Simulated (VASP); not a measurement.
# VSe₂: density of states, spin by spin

VSe₂ in the trigonal space group P3̄m1, a = 3.418 Å and c = 6.311 Å. An r²SCAN calculation by VASP (11 × 11 × 5 k-points). The cell was relaxed with r²SCAN. Zero is the Fermi level. The minority spin is drawn downwards.

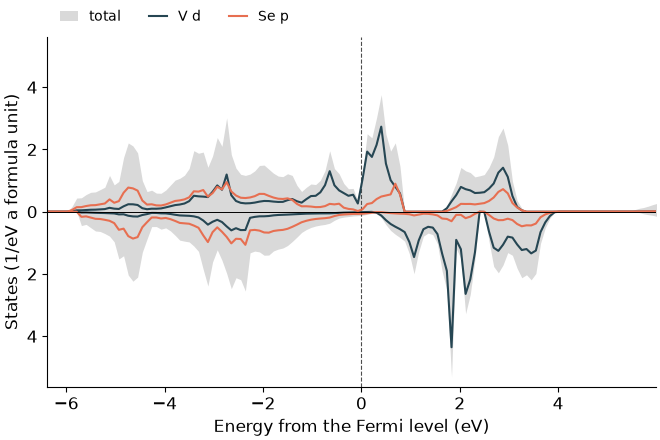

The majority spin holds 1.05 more electrons a formula unit than the minority spin, so the spin moment is 1.05 μB. Centres of the V d states: −0.3 eV for the majority spin and 1.2 eV for the minority spin, so exchange splits them by 1.5 eV. r²SCAN tends to exaggerate the moments of weak itinerant magnets. Of the few simple magnetic orders tried, parallel moments have the lowest energy. That alone doesn't make VSe₂ a ferromagnet, since spirals and orders with longer periods weren't among them. The curves by orbital count only what lies inside spheres round the atoms.

Cost of the run (VASP, SCF and DOS, r2SCAN, spin-polarised, VSe2, 3 atoms, k-mesh 11×11×5, cutoff 400 eV): 69 s of wall time on 8 MPI ranks of AMD EPYC 9R45 (Zen 5), shared host.
